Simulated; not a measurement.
# How the atoms sit in CrAuTe₄

CrAuTe₄ (space group P2/m, No. 10); a = 5.355 Å, b = 4.029 Å, c = 7.227 Å and β = 90.1°. Cell and atoms were relaxed with PBE with D3(BJ) dispersion.

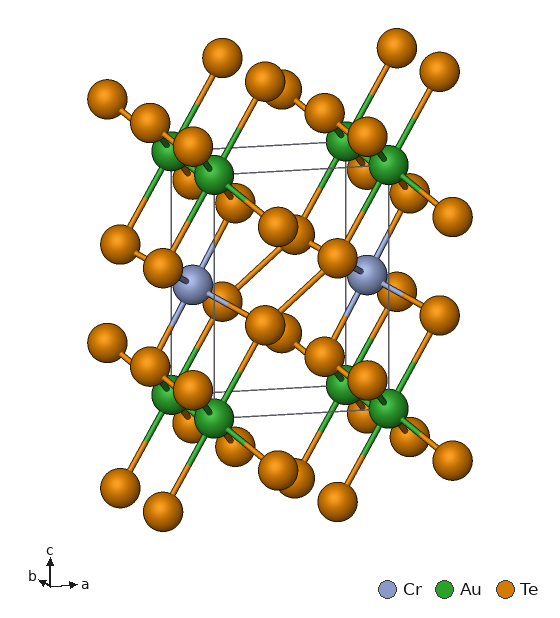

The frame is the conventional cell. Atoms beyond the cell are drawn where they complete the neighbours of those inside.

**How many Te atoms surround each Cr, and how are they arranged?** Six Te, at the corners of an octahedron, 2.69–2.72 Å away.

**By how many Te atoms is Au surrounded, and in which shape?** Six Te, at the corners of a distorted octahedron, four at 2.71 Å and two at 3.10 Å.

Measured cost: 8.2 min on 8 threads of Arm Neoverse N1, shared host (cell relaxation, PBE+D3(BJ), spin-polarised, CrTe4Au, 12 atoms, k-mesh 4×6×4, cutoff 420 eV).
